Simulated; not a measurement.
# Single-point calculation, with input and output: SiO$_{2}$

- system: SiO$_{2}$ (P6₄22, 9 atoms in the cell)
- method: DFT LDA, scalar-relativistic, plane waves, PAW, no spin polarisation

The structure derives from a Materials Project entry. Figures and captions count atoms from 1; the log counts them from 0 in places.

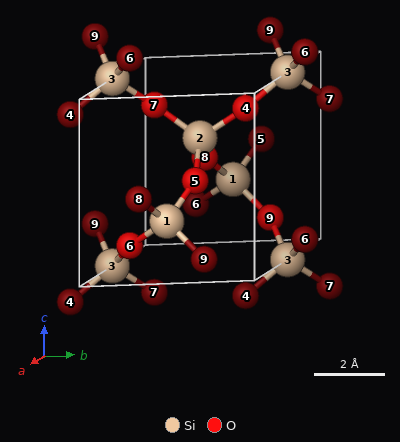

**Figure 1.** The structure as given in the input (ball-and-stick view of the cell of the calculation, seen slightly off an axis; neighbours outside the cell are drawn fainter; atoms are numbered from 1 in the order of the input). An atom can appear more than once, as a periodic image. Near neighbours in the periodic cell (some may lie outside the picture): Si has 4 O at 1.61 Å; O has 2 Si at 1.61 Å.

## Key numbers

- outcome: converged
- space group (tolerance 0.01 Å): P6₄22 (181)
- electrons treated: 48
- free energy: −5168.0343 eV
- Fermi energy: 4.248 eV
- gap on the k-point mesh: 5.45 eV
- pressure: −1.72 GPa
- largest force (length of the vector): 0.020 eV/Å
- hardware: 4 threads of Oxide Virtual Turin-like (Zen 5), 32 GiB of memory available, shared host
- wall time: 1.9 s (CPU time 5.9 s)
- peak memory: 0.43 GiB

## Input file
```yaml
crystal:
  lattice:
    - [5.0605222284, 0.0, 0.0]
    - [-2.5302611142, 4.3825408062, 0.0]
    - [0.0, 0.0, 5.54135331]
  atoms:
    - { symbol: Si, position: [0.0, 0.5, 0.33333333] }
    - { symbol: Si, position: [0.5, 0.5, 0.66666667] }
    - { symbol: Si, position: [0.5, 0.0, 0.0] }
    - { symbol: O, position: [0.58278926, 0.79139463, 0.83333333] }
    - { symbol: O, position: [0.79139463, 0.58278926, 0.5] }
    - { symbol: O, position: [0.79139463, 0.20860537, 0.16666667] }
    - { symbol: O, position: [0.41721074, 0.20860537, 0.83333333] }
    - { symbol: O, position: [0.20860537, 0.41721074, 0.5] }
    - { symbol: O, position: [0.20860537, 0.79139463, 0.16666667] }
basis:
  ecutwfc: 420
kpoints:
  mp_grid: { grid: [6, 6, 4] }
hamiltonian:
  xc: lda
scf:
  occupations: { method: gaussian, width: 0.1 }
output:
  forces: true
  stress: true
  eigenvalues: true
```

Launch command:
```bash
dft run input.yaml --threads 4 --pin off --max-ram 12288MiB --backend cpu --events-out ev --progress --plain --runs-dir out
```

## The program's output
```
Engine: dft, x86_64-unknown-linux-gnu
Pseudopotentials: kind: paw
Pseudopotential: Si, paw, valence charge 4, recommended cutoff 420 eV (normal), Si.paw
Pseudopotential: O, paw, valence charge 6, recommended cutoff 420 eV (normal), O.paw
Functional definition: SPW92
  exchange = slater_x
  correlation = pw_c
Crystal: 9 atoms, lattice volume = 122.896 Å³
Basis set: ecut = 420 eV, 2449 PW (Γ)
Bands: 33, of which v1, the nominal top of the filled ones, is band 24 counted from 1 (23 counted from 0)
Symmetry: 12 space group operations
Space group: P6422 (ITA 181), of the structure as read, at distance tolerance 5.0e-5 Å
k-points: 21 of 144 (time reversal used)
Non-local potential: Si, projectors of the file, l = 0: 2, l = 1: 2, l = 2: 2
Non-local potential: O, projectors of the file, l = 0: 2, l = 1: 2, l = 2: 1
PAW form: soft (Blöchl's): semilocal exchange-correlation on the pseudo side does not see the compensation charge
PAW frozen core: Si, regenerated for the run's functional, and the local potential with it (the file was generated under x = pbe(κ = 0.804, μ = 0.2195149727645171), c = pbe(β = 0.06672455060314922))
PAW frozen core: O, regenerated for the run's functional, and the local potential with it (the file was generated under x = pbe(κ = 0.804, μ = 0.2195149727645171), c = pbe(β = 0.06672455060314922))
PAW one-centre angular grid: Si, 110 points (default); XC on 64 Gauss nodes
PAW one-centre angular grid: O, 110 points (default); XC on 64 Gauss nodes
Initial density: superposition of atomic densities (neutral atoms: chi_scale 0, normalization atom), corrected by the library's trained network
Initial wavefunctions: pseudopotential atomic-orbital guess
Functional: x = slater, c = lda
SCF iter   1: F=—  HF=-5168.095379 eV  |F-HF|=—  |Δ(HF+E_count)|=         —  Δρ=1.37e-2  dr2=2.07e-1  ethr=1.77e-3  ⟨swp⟩=6.9  Hψ=3872  notcnv=0  defer=3
preconditioner: auto → Resta (q_TF=auto, 2.333 Å⁻¹)  ε∞=3.0  [insulator: Δε(μ)=5.276 eV  Ē_g=16.398 eV  σ=0.100 eV  W_gap=1.00  n_scr=22 (ndim 8)  ℏωp=23.2 eV  f_vac=0.192  D(μ)=0.00/eV (n_scr^D=0)  ε∞_Penn≈3.0]
SCF iter   2: F=—  HF=-5168.036503 eV  |F-HF|=—  |Δ(HF+E_count)|=   5.89e-2  Δρ=3.62e-3  dr2=5.67e-3  ethr=4.32e-4  ⟨swp⟩=2.0  Hψ=1362  notcnv=0  defer=44
SCF iter   3: F=—  HF=-5168.034908 eV  |F-HF|=—  |Δ(HF+E_count)|=   1.60e-3  Δρ=1.64e-3  dr2=1.99e-3  ethr=1.18e-5  ⟨swp⟩=2.5  Hψ=1075  notcnv=0  defer=23
automatic band count: iteration 3 solves 32 bands in place of 33: the levels show a gap, and the empty bands left out lie too high to hold charge; the band table lists the bands solved (type scf.n_extra_bands for more)
SCF iter   4: F=—  HF=-5168.034308 eV  |F-HF|=—  |Δ(HF+E_count)|=   6.00e-4  Δρ=3.29e-4  dr2=1.19e-4  ethr=4.15e-6  ⟨swp⟩=1.0  Hψ=649  notcnv=0  defer=23
SCF iter   5: F=—  HF=-5168.034301 eV  |F-HF|=—  |Δ(HF+E_count)|=   6.70e-6  Δρ=3.92e-5  dr2=2.18e-6  ethr=2.47e-7  ⟨swp⟩=2.0  Hψ=1028  notcnv=0  defer=23
SCF iter   6: F=—  HF=-5168.034304 eV  |F-HF|=—  |Δ(HF+E_count)|=   2.61e-6  Δρ=5.51e-6  dr2=3.62e-8  ethr=2.08e-10  ⟨swp⟩=8.0  Hψ=3447  notcnv=0
SCF iter   7: F=-5168.034304 eV  HF=-5168.034304 eV  |F-HF|=3.91e-10  |Δ(HF+E_count)|=   1.91e-8  Δρ=9.14e-7  dr2=7.14e-10  ethr=7.53e-11  ⟨swp⟩=2.0  Hψ=2178  notcnv=0
SCF 1 converged in 7 iterations: F = -5168.034304 eV  dr2 = 7.14e-10
  greatest PAW one-centre occupation: 0.856 electrons in one spin orbital (limit 2), on the O atom at site 7 (counted from 0), in its partial waves of l = 0
```

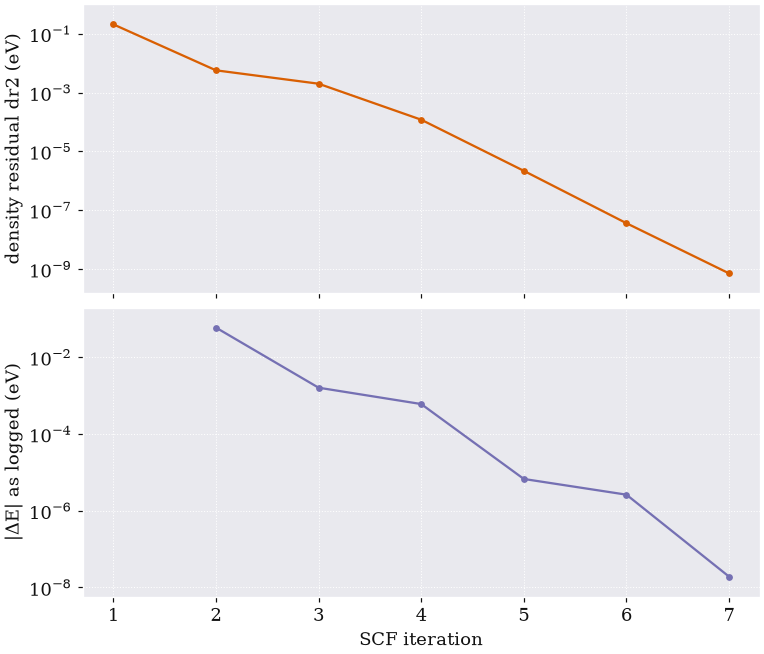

**Figure 2.** Convergence of the self-consistent field: density residual dr2 and size of the energy change against the SCF iteration. The residual falls at every step.

```
SCF converged after 7 iterations
Free energy (F): -5168.034304 eV
Harris-Foulkes:  -5168.034304 eV  (|F-HF|=3.91e-10)
Internal energy: -5168.034304 eV  (E = F + TS)
E sigma→0 (E₀):  -5168.034304 eV
Fermi energy:    4.248066 eV
--- Per-component energies (eV) ---
  E_band       = -257.132253
  E_kinetic    = 1201.231015
  E_local      = -3181.313179  (includes V_loc(G=0)·N_el)
  E_nonlocal   = 376.319671
  E_hartree    = 1144.758896
  E_xc         = -601.606164
  E_vxc        = -703.970764  (∫ρ·V_xc dr)
  E_paw        = -2349.508069  (= ΣΔE_a)
  E_vpaw       = -238.932174  (= ΣTr[D̂ρ^β])
  E_aug_tail   = 0.015994  (compensation charges beyond the density's cutoff)
  E_ewald      = -1758.766989
  E_core_change = 0.834521  (= ΣΔE_core)
  E_smearing   = -0.000000  (= −TS)
  E_closure    = -0.000000  (closes the sum)
  Σ components = -5168.034304   (vs F -5168.034304, Δ=0.00e0)
--- Forces (eV/Å), atoms counted from 1 ---
  atom   1  Si     0.00000000     0.00000000     0.00000000
  atom   2  Si    -0.00000000    -0.00000000     0.00000000
  atom   3  Si     0.00000000     0.00000000    -0.00000000
  atom   4  O     -0.01700095    -0.00981550     0.00000000
  atom   5  O      0.00000000    -0.01963101     0.00000000
  atom   6  O     -0.01700095     0.00981550     0.00000000
  atom   7  O      0.01700095     0.00981550     0.00000000
  atom   8  O      0.00000000     0.01963101    -0.00000000
  atom   9  O      0.01700095    -0.00981550     0.00000000
  max |Σ_I F_I| component: 1.50e-17 eV/Å
--- Stress (GPa, compression-positive) ---
       -1.712447       0.000000       0.000000
        0.000000      -1.712447       0.000000
        0.000000      -0.000000      -1.721162
  P = ⅓ Tr σ = -1.7154 GPa (-17.154 kbar)
--- Band table (eV; the first three rows and the last of 21) ---
  k-point 0: bands = ["-17.6645", "-16.1585", "-16.1585", "-15.5333", "-15.4793", "-15.4793", "-7.0716", "-7.0716", "-4.2544", "-3.9771", "-3.8829", "-3.8829", "-1.4063", "-1.3950", "-1.3950", "-1.0750", "-0.2280", "-0.2220", "-0.2220", "0.5201", "0.5201", "1.0452", "1.0452", "1.3283", "6.9726", "10.2300", "10.2300", "10.4778", "10.4778", "11.3595", "12.3761", "13.4143"]
  k-point 1: bands = ["-17.5492", "-16.7247", "-15.6747", "-15.5250", "-15.4884", "-15.4774", "-7.9377", "-5.9605", "-4.3203", "-4.2474", "-4.2172", "-3.4187", "-1.4550", "-1.2891", "-1.1692", "-0.9084", "-0.4957", "-0.3300", "-0.2602", "-0.1276", "0.5490", "1.0360", "1.3981", "1.4491", "7.5230", "9.9288", "9.9550", "10.4109", "11.1119", "11.7491", "12.0512", "13.2227"]
  k-point 2: bands = ["-17.2193", "-17.2193", "-15.5060", "-15.5060", "-15.4776", "-15.4762", "-8.2720", "-4.9188", "-4.9188", "-4.3805", "-4.3805", "-3.1792", "-1.2449", "-1.2449", "-1.0435", "-0.6557", "-0.6557", "-0.5831", "-0.5831", "-0.3450", "0.3503", "1.2313", "1.5190", "1.5190", "8.7932", "8.7932", "9.7332", "11.0743", "11.0743", "11.7054", "12.7124", "12.7124"]
  k-point 20: bands = ["-17.1491", "-16.4806", "-16.4806", "-15.5461", "-15.5110", "-15.5110", "-6.4890", "-6.4890", "-5.3779", "-3.8275", "-3.8275", "-3.6336", "-1.7981", "-1.4157", "-1.4157", "-0.6382", "-0.5013", "-0.5013", "0.4748", "0.4748", "0.6050", "0.6365", "0.8465", "0.8465", "9.9955", "10.6671", "10.6671", "10.8773", "11.3554", "11.3554", "11.8043", "11.8043"]
```

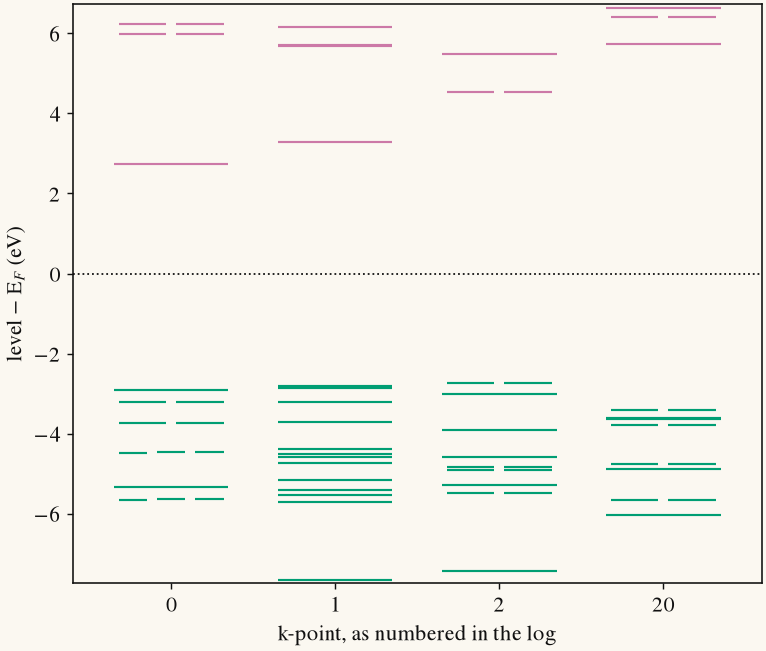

**Figure 3.** Kohn–Sham levels near the Fermi level (dotted) at the few k-points that the log prints; levels within 0.02 eV of each other stand side by side. Among these points the highest filled and lowest empty levels are 5.45 eV apart, which is the gap on the mesh.
